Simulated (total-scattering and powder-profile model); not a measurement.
# When intensities mislead: texture in Cr₂CuSe₄

Cr₂CuSe₄ (space group Fd3̄m, No. 227); a = 10.337 Å. The lines were simulated for Cu Kα₁ radiation, once for crystallites that point in all directions alike and once for a sample with a preferred orientation. Lines that stand closer than their width are drawn as one, and each pattern is scaled to its own strongest.

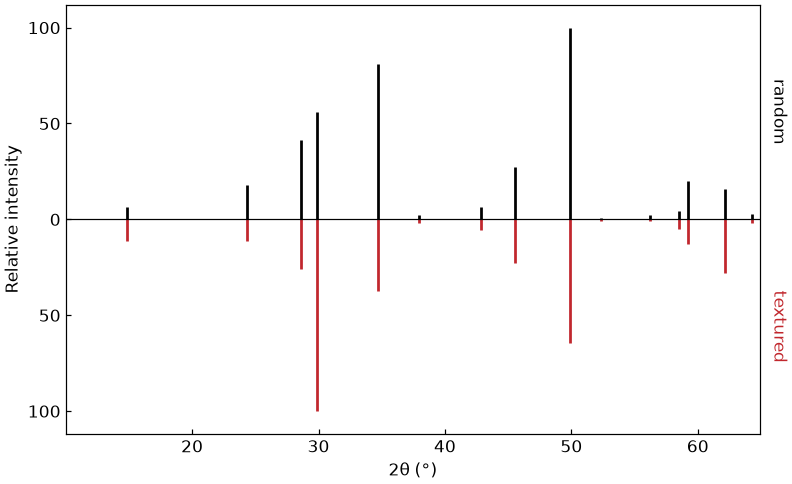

(222) at 29.9° changes most, from 56 % to 100 % of the strongest peak. The texture follows the March–Dollase function with parameter 0.5, under 1: crystallites lie mostly with (111) planes parallel to the sample's surface, as plates do, and reflections of planes near to them gain.
